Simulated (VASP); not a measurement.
# A VASP study of BiAs (PBEsol): structure first, properties next, part 3 of 4

Aim: relax BiAs, then compute properties on the relaxed cell. The cell is invented: it takes the structure of COD entry 1527138, ScAs (space group 225 there), with some of its atoms replaced by other elements, volume scaled by an estimate. It may not be a known or stable phase. The atoms of the start are displaced at random from the sites of a Fm-3m cell.

VASP 6.6.1, plane waves and PAW; the level of theory is named at each step.

Still holding for the runs below: The k-mesh is coarse for a metal.

So far, gap on the k-mesh (eV): step 2 (rough relaxation of the start cell) 0.416.

### Step 5. Bands along the symmetry lines (PBEsol)

Level of this step: PBEsol; plane waves and PAW (Bi_d, As); invented cell (VASP).

Levels along the symmetry lines show where the bands peak and cross; KPOINTS_OPT computes them in the converged potential.

Contents of INCAR:

```
SYSTEM = BiAs
PREC = Accurate
ENCUT = 400
EDIFF = 1E-06
NELM = 100
ISMEAR = 0
SIGMA = 0.05
LREAL = .FALSE.
ALGO = Normal
GGA = PS
NBANDS = 22
LORBIT = 11
LWAVE = .FALSE.
LCHARG = .FALSE.
```

Contents of POSCAR:

```
BiAs
1.0
    3.6108198944     -2.0948310334     -0.0104633417
    3.6108198944      2.0948310334     -0.0104633417
   -2.3670572327      0.0000000000      3.6114949540
Bi As
1 1
Direct
    0.0196967185      0.0196967185      0.0504669934
    0.4845114095      0.4845114095      0.4536510066
```

Contents of KPOINTS:

```
Automatic mesh
0
Gamma
6 6 5
0 0 0
```

Contents of KPOINTS_OPT:

```
Line mode
16
Line-mode
Reciprocal
  0.00000000   0.00000000   0.00000000 GAMMA
  0.92144865   0.92144865   0.08463032 Y

  0.92144865   0.92144865   0.08463032 Y
  0.41100757   0.41100757   0.61207186 F

  0.41100757   0.41100757   0.61207186 F
  0.50000000   0.50000000   0.50000000 L

  0.50000000   0.50000000   0.50000000 L
  0.48193922   0.51806078   0.50000000 I

 -0.48193922   0.48193922  -0.50000000 I1
  0.00000000   0.00000000  -0.50000000 Z

  0.00000000   0.00000000  -0.50000000 Z
  1.43188974   1.43188974  -1.44281122 H

  1.43188974   1.43188974  -1.44281122 H
  0.58899243   0.58899243   0.38792814 F1

 -1.43188974  -0.43188974   1.44281122 H1
 -0.92144865   0.07855135   0.91536968 Y1

 -0.92144865   0.07855135   0.91536968 Y1
 -0.50000000   0.50000000   0.00000000 X

 -0.50000000   0.50000000   0.00000000 X
  0.00000000   0.00000000   0.00000000 GAMMA

  0.00000000   0.00000000   0.00000000 GAMMA
  0.00000000   0.50000000   0.50000000 N

  0.00000000   0.50000000   0.00000000 M
  0.00000000   0.00000000   0.00000000 GAMMA
```

PAW data sets: Bi_d and As (PBE family, release 64).

On the command line:

```
$ mpirun -np 1 vasp_std
```

The log of the run:

```text
[... set-up lines as in an earlier step ...]
 entering main loop
       N       E                     dE             d eps       ncg     rms          rms(c)
DAV:   1     0.149463431872E+03    0.14946E+03   -0.79860E+03  2440   0.827E+02
DAV:   2     0.223746128235E+01   -0.14723E+03   -0.14089E+03  2604   0.261E+02
DAV:   3    -0.935790548654E+01   -0.11595E+02   -0.11523E+02  2976   0.735E+01
DAV:   4    -0.962431212984E+01   -0.26641E+00   -0.26628E+00  2916   0.118E+01
DAV:   5    -0.963395337509E+01   -0.96412E-02   -0.96408E-02  3442   0.214E+00    0.230E+00
DAV:   6    -0.948127963290E+01    0.15267E+00   -0.41847E-01  3898   0.313E+00    0.130E+00
DAV:   7    -0.947863726348E+01    0.26424E-02   -0.42790E-02  2990   0.801E-01    0.601E-01
DAV:   8    -0.947719817852E+01    0.14391E-02   -0.34367E-03  3086   0.362E-01    0.850E-02
DAV:   9    -0.947713710344E+01    0.61075E-04   -0.61825E-04  3424   0.134E-01    0.475E-02
DAV:  10    -0.947714286721E+01   -0.57638E-05   -0.68122E-05  2950   0.354E-02    0.228E-02
DAV:  11    -0.947714179520E+01    0.10720E-05   -0.13516E-05  3538   0.208E-02    0.441E-03
DAV:  12    -0.947714177527E+01    0.19930E-07   -0.13916E-06  2382   0.595E-03
   1 F= -.94771418E+01 E0= -.94767492E+01  d E =-.785068E-03
 Start KPOINTS_OPT (optional k-point list driver)
k-point batch [1-55\192]
       N       E                     dE             ncg
DAV:   1    -0.168262567247E+02   -0.21154E+05     2442
DAV:   2    -0.809559207909E+04   -0.80788E+04     2520
DAV:   3    -0.873788418073E+04   -0.64229E+03     2904
DAV:   4    -0.875320366667E+04   -0.15319E+02     2962
DAV:   5    -0.875376159977E+04   -0.55793E+00     3456
DAV:   6    -0.875377723704E+04   -0.15637E-01     3270
DAV:   7    -0.875377746435E+04   -0.22731E-03     3530
DAV:   8    -0.875377746627E+04   -0.19208E-05     2198
DAV:   9    -0.875377746662E+04   -0.34947E-06     2104
[...]
k-point batch [166-192\192]
       N       E                     dE             ncg
DAV:   1     0.110171110297E+05   -0.96425E+04     1194
DAV:   2     0.696090301601E+04   -0.40562E+04     1270
DAV:   3     0.663991019982E+04   -0.32099E+03     1422
DAV:   4     0.663259019432E+04   -0.73200E+01     1446
DAV:   5     0.663232325214E+04   -0.26694E+00     1648
DAV:   6     0.663231538155E+04   -0.78706E-02     1652
DAV:   7     0.663231522663E+04   -0.15492E-03     1694
DAV:   8     0.663231522498E+04   -0.16572E-05     1140
DAV:   9     0.663231522476E+04   -0.21276E-06     1052
```

The job ended after 97 s (1 MPI rank of Intel Xeon Platinum 8259CL at 2.50GHz (Skylake/Cascade Lake), shared host; peak memory 0.2 GiB).

From OUTCAR (step 5):

```text
   k-points           NKPTS =     55   k-points in BZ     NKDIM =     55   number of bands    NBANDS=     22

   NELECT =      20.0000    total number of electrons

 E-fermi :   6.1293

 k-point     1 :       0.0000    0.0000    0.0000
  band No.  band energies     occupation
    ...
      6      -7.7173      2.00000
      7      -0.3201      2.00000
      8       4.3997      2.00000
      9       4.5701      2.00000
     10       4.6241      2.00000
     11       8.9535      0.00000
     12       9.5706      0.00000
     13       9.5969      0.00000
     14      12.2893      0.00000
     15      12.3118      0.00000
    ...

  Total        0.1051789     -0.0919074     -0.0046609      0.0000000      0.0000000      0.0178788
  in kB        3.0902443     -2.7003181     -0.1369400      0.0000000      0.0000000      0.5252944
  external PRESSURE =       0.0843287 kB  Pullay stress =       0.0000000 kB

 POSITION                                       TOTAL-FORCE (eV/Angst)
 -----------------------------------------------------------------------------------
      0.02278      0.00000      0.18185        -0.031630      0.000000     -0.022814
      2.42515      0.00000      1.62822         0.031630      0.000000      0.022814
 -----------------------------------------------------------------------------------
    total drift:                               -0.000019      0.000000     -0.000315

  FREE ENERGIE OF THE ION-ELECTRON SYSTEM (eV)
  ---------------------------------------------------
  free  energy   TOTEN  =        -9.4771417753 eV

  energy  without entropy=       -9.4763567068  energy(sigma->0) =       -9.47674924

[... 9 parts as in an earlier step ...]

[... 7 further parts left out ...]
```

Spin-orbit coupling is off here; with elements this heavy it splits and shifts levels by tenths of an eV or more. The path was typed for another setting of this lattice: F, F1, H, H1, I, I1, L, N, X, Y and Y1 lie outside the first zone, so these labels don't mark the standard points and true extrema may be missed.

Numbers from this step:

```
bands    : 22
pressure : 0.008433 GPa
```

The electronic bands at the labelled points (eV, zero at the Fermi level; # counts the bands kept):

| point | #1 | #2 | #3 | #4 | #5 | #6 | #7 | #8 |
| --- | --- | --- | --- | --- | --- | --- | --- | --- |
| Γ | -6.45 | -1.73 | -1.56 | -1.51 | 2.82 | 3.44 | 3.47 | 6.16 |
| Y | -6.67 | -1.72 | -1.55 | -1.45 | 2.69 | 3.21 | 3.22 | 5.74 |
| F | -9.94 | -1.65 | -1.50 | -0.79 | 0.35 | 0.85 | 1.29 | 7.16 |
| L | -10.70 | -1.58 | -1.54 | -0.27 | -0.16 | 0.60 | 1.00 | 8.37 |
| I | -10.70 | -1.74 | -1.57 | -0.36 | -0.06 | 0.60 | 1.23 | 8.34 |
| jump to I1 | -10.70 | -1.74 | -1.57 | -0.36 | -0.06 | 0.60 | 1.23 | 8.34 |
| Z | -10.00 | -1.01 | -0.93 | -0.80 | 0.64 | 0.76 | 1.02 | 7.76 |
| H | -10.26 | -1.67 | -1.53 | -0.40 | 0.04 | 0.79 | 1.05 | 7.85 |
| F1 | -9.94 | -1.65 | -1.50 | -0.79 | 0.35 | 0.85 | 1.29 | 7.16 |
| jump to H1 | -10.26 | -1.67 | -1.53 | -0.40 | 0.04 | 0.79 | 1.05 | 7.85 |
| Y1 | -6.67 | -1.72 | -1.55 | -1.45 | 2.69 | 3.21 | 3.22 | 5.74 |
| X | -9.17 | -5.42 | -3.48 | -3.46 | 2.31 | 5.53 | 5.97 | 7.01 |
| Γ | -6.45 | -1.73 | -1.56 | -1.51 | 2.82 | 3.44 | 3.47 | 6.16 |
| N | -9.13 | -5.47 | -3.52 | -3.42 | 2.26 | 5.50 | 6.05 | 7.03 |
| jump to M | -10.64 | -1.54 | -1.47 | -0.28 | -0.04 | 0.58 | 1.07 | 8.26 |
| Γ | -6.45 | -1.73 | -1.56 | -1.51 | 2.82 | 3.44 | 3.47 | 6.16 |

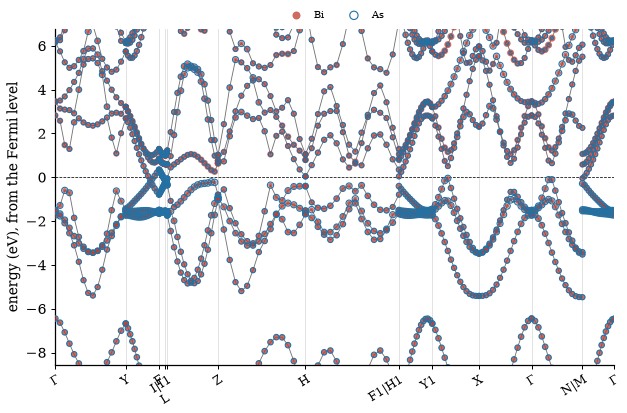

Electronic bands along the path; dots are coloured as in the legend, and their area grows with the weight.

There is no gap at this level.

### Step 6. Total and projected DOS (PBEsol)

Here the states are counted by energy and projected on the atoms. The mesh is finer than in the run before.

INCAR: that of step 5 with these lines changed.

```diff
@@ -5,3 +5,3 @@
 NELM = 100
-ISMEAR = 0
+ISMEAR = -5
 SIGMA = 0.05
@@ -14 +14,2 @@
 LCHARG = .FALSE.
+NEDOS = 2001
```

POSCAR is that of step 5.

Contents of KPOINTS:

```
Automatic mesh
0
Gamma
8 8 8
0 0 0
```

On the command line:

```
$ mpirun -np 1 vasp_std
```

The log of the run:

```text
[... set-up lines as in an earlier step ...]
 entering main loop
       N       E                     dE             d eps       ncg     rms          rms(c)
DAV:   1     0.148788972919E+03    0.14879E+03   -0.80013E+03  6714   0.822E+02
DAV:   2     0.220864628264E+01   -0.14658E+03   -0.14058E+03  6972   0.263E+02
DAV:   3    -0.934300145325E+01   -0.11552E+02   -0.11482E+02  8024   0.734E+01
DAV:   4    -0.961083497239E+01   -0.26783E+00   -0.26771E+00  8002   0.118E+01
DAV:   5    -0.962033157882E+01   -0.94966E-02   -0.94962E-02  9116   0.214E+00    0.231E+00
DAV:   6    -0.946530121517E+01    0.15503E+00   -0.42296E-01 10694   0.313E+00    0.129E+00
DAV:   7    -0.946238657459E+01    0.29146E-02   -0.46216E-02  8196   0.823E-01    0.588E-01
DAV:   8    -0.946098685210E+01    0.13997E-02   -0.38482E-03  8620   0.381E-01    0.911E-02
DAV:   9    -0.946092798993E+01    0.58862E-04   -0.69440E-04  9274   0.141E-01    0.492E-02
DAV:  10    -0.946093384352E+01   -0.58536E-05   -0.76611E-05  8114   0.377E-02    0.237E-02
DAV:  11    -0.946093023516E+01    0.36084E-05   -0.15562E-05  9684   0.221E-02    0.477E-03
DAV:  12    -0.946093046416E+01   -0.22900E-06   -0.15848E-06  6724   0.646E-03
   1 F= -.94609305E+01 E0= -.94609305E+01  d E =0.000000E+00
 -----------------------------------------------------------------------------
|                                                                             |
|           W    W    AA    RRRRR   N    N  II  N    N   GGGG   !!!           |
|           W    W   A  A   R    R  NN   N  II  NN   N  G    G  !!!           |
|           W    W  A    A  R    R  N N  N  II  N N  N  G       !!!           |
|           W WW W  AAAAAA  RRRRR   N  N N  II  N  N N  G  GGG   !            |
|           WW  WW  A    A  R   R   N   NN  II  N   NN  G    G                |
|           W    W  A    A  R    R  N    N  II  N    N   GGGG   !!!           |
|                                                                             |
|     Tetrahedron method does not include variations of the Fermi             |
|     occupations, so forces and stress will be inaccurate. We suggest        |
|     using a different smearing scheme ISMEAR = 1 or 2 for metals in         |
|     relaxations.                                                            |
|                                                                             |
 -----------------------------------------------------------------------------
```

Elapsed: 82 s, on 1 MPI rank; peak memory 0.24 GiB.

Parts of OUTCAR (step 6):

```text
   k-points           NKPTS =    150   k-points in BZ     NKDIM =    150   number of bands    NBANDS=     22

   NELECT =      20.0000    total number of electrons

 E-fermi :   6.0708

 k-point     1 :       0.0000    0.0000    0.0000
  band No.  band energies     occupation
    ...
      6      -7.7159      2.00000
      7      -0.3144      2.00000
      8       4.4062      2.00000
      9       4.5727      2.00000
     10       4.6272      2.00000
     11       8.9502      0.00000
     12       9.5701      0.00000
     13       9.5979      0.00000
     14      12.2915      0.00000
     15      12.3144      0.00000
    ...

  Total        0.0850464      0.0042424     -0.0154958      0.0000000      0.0000000     -0.0167137
  in kB        2.4987347      0.1246450     -0.4552810      0.0000000      0.0000000     -0.4910617
  external PRESSURE =       0.7226995 kB  Pullay stress =       0.0000000 kB

 POSITION                                       TOTAL-FORCE (eV/Angst)
 -----------------------------------------------------------------------------------
      0.02278      0.00000      0.18185        -0.016705      0.000000     -0.066185
      2.42515      0.00000      1.62822         0.016705      0.000000      0.066185
 -----------------------------------------------------------------------------------
    total drift:                               -0.000041      0.000000     -0.000329

  FREE ENERGIE OF THE ION-ELECTRON SYSTEM (eV)
  ---------------------------------------------------
  free  energy   TOTEN  =        -9.4609304642 eV

  energy  without entropy=       -9.4609304642  energy(sigma->0) =       -9.46093046

[... 6 parts as in an earlier step ...]

[... 10 further parts left out ...]
```

With tetrahedra the forces and stress of a metal are not exact derivatives of the energy.

Numbers from this step:

| Property | Result |
| --- | --- |
| irreducible k-points | 150 |
| free energy (TOTEN) | -9.461 eV |
| Fermi energy | 6.071 eV |
| pressure | 0.07227 GPa |
| DOS at the Fermi level | 0.002436 states/eV/cell |

The density of states has structure finer than the step of the table below, so its rows give means over 1 eV, whole bins alone (the curve runs from -12.0 to 7.67 eV). Peaks (eV: height): total -11.4: 1.71, -9.8: 1.72, 1.2: 1.87, 2.7: 1.94; Bi p -3.2: 0.356, 1.2: 0.506, 2.7: 0.419, 3.6: 0.416; As p -1.5: 0.448, 2.8: 0.32, 3.6: 0.340, 4.1: 0.312; Bi s -11.4: 0.782, -11.1: 0.569, -9.8: 0.458; As s -11.4: 0.352, -9.8: 0.646, 1.2: 0.0986.

States under -12.0 eV and over 7.7 eV are left out. Density of states against energy, zero at the Fermi level; means over each step; values in states/eV/cell:

| energy (eV) | total | Bi p | As p | Bi s | As s |
| --- | --- | --- | --- | --- | --- |
| -11 | 0.620 | 0.00609 | 0.00839 | 0.297 | 0.117 |
| -10 | 0.968 | 0.0262 | 0.0104 | 0.240 | 0.379 |
| -9 | 0.709 | 0.0170 | 0.00959 | 0.221 | 0.260 |
| -8 | 0.248 | 0.00593 | 0.00408 | 0.0863 | 0.0926 |
| -7 | 0.0747 | 0.00137 | 1.0e-3 | 0.0280 | 0.0299 |
| -6 | 1.6e-4 | 0 | 0 | 6.2e-5 | 6.9e-5 |
| -5 | 0.491 | 0.101 | 0.0842 | 0.00405 | 0.00408 |
| -4 | 0.928 | 0.193 | 0.176 | 0.00918 | 0.00964 |
| -3 | 1.50 | 0.312 | 0.324 | 0.0172 | 0.0175 |
| -2 | 1.57 | 0.308 | 0.390 | 0.0278 | 0.0238 |
| -1 | 1.41 | 0.249 | 0.360 | 0.0619 | 0.0309 |
| 0 | 0.116 | 0.0161 | 0.0301 | 0.00742 | 0.00389 |
| 1 | 1.07 | 0.284 | 0.158 | 0.0272 | 0.0564 |
| 2 | 1.30 | 0.349 | 0.219 | 0.0280 | 0.0356 |
| 3 | 1.43 | 0.349 | 0.268 | 0.0196 | 0.0193 |
| 4 | 1.24 | 0.289 | 0.279 | 0.0116 | 0.0115 |
| 5 | 1.20 | 0.226 | 0.242 | 0.00967 | 0.00802 |
| 6 | 1.28 | 0.213 | 0.169 | 0.00674 | 0.00688 |
| 7 | 0.862 | 0.0821 | 0.0537 | 0.00296 | 0.00412 |

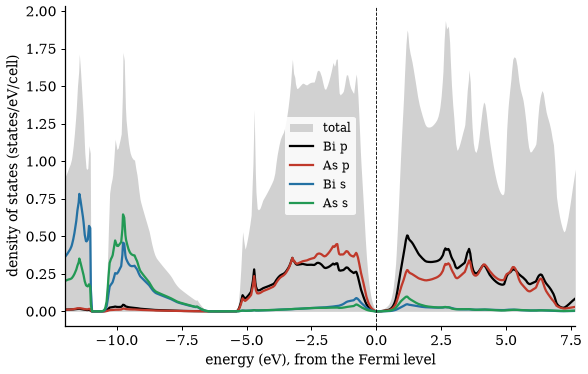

Density of states, plotted against energy.

Force by atom:

```csv
atom,x (eV/Å),y (eV/Å),z (eV/Å),size
Bi1,-0.0167,0.0000,-0.0662,0.0683
As2,0.0167,0.0000,0.0662,0.0683
```

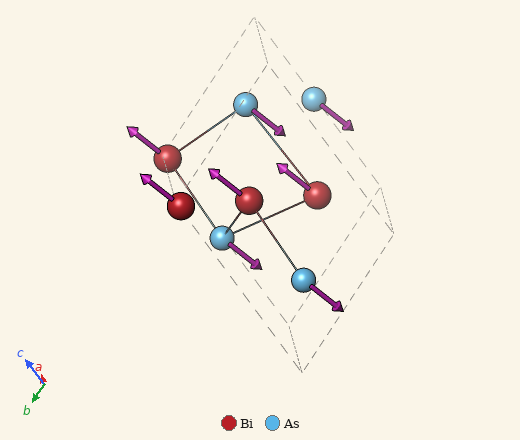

Force as arrows, the longest 0.0683 eV/Å. Bonds to atoms that aren't drawn are left out. Some periodic images of atoms are drawn too.

The finer mesh and the other smearing move the Fermi level by -0.06 eV from the 6×6×5 run, one measure of the sampling error in the zero of the bands above. Of the states within 0.3 eV of the Fermi level, the largest shares in the PAW spheres are As p 25 %, Bi p 13 % and Bi s 7 %. The rest lies in smaller channels or between the spheres.

(Part 3 of 4 ends here.)

[Lines on the potential files, build, host, timing and source positions are cut from VASP's logs without a mark.]

[Logs are printed without paths, hosts, clocks, repeated set-up lines and the standing remarks that a program may print on its own settings, such as how far it seeks lower states.]

[Hosts, paths, dates, database ids (printed as entryN), source tags and the programs' standing remarks are cut or masked in the printed files.]

[A measured line is paired with the nearest computed mode of its activity, which favours agreement.]

[In band tables of VASP the shares of atoms and orbitals are scaled to a sum of 1 inside the atoms' spheres.]
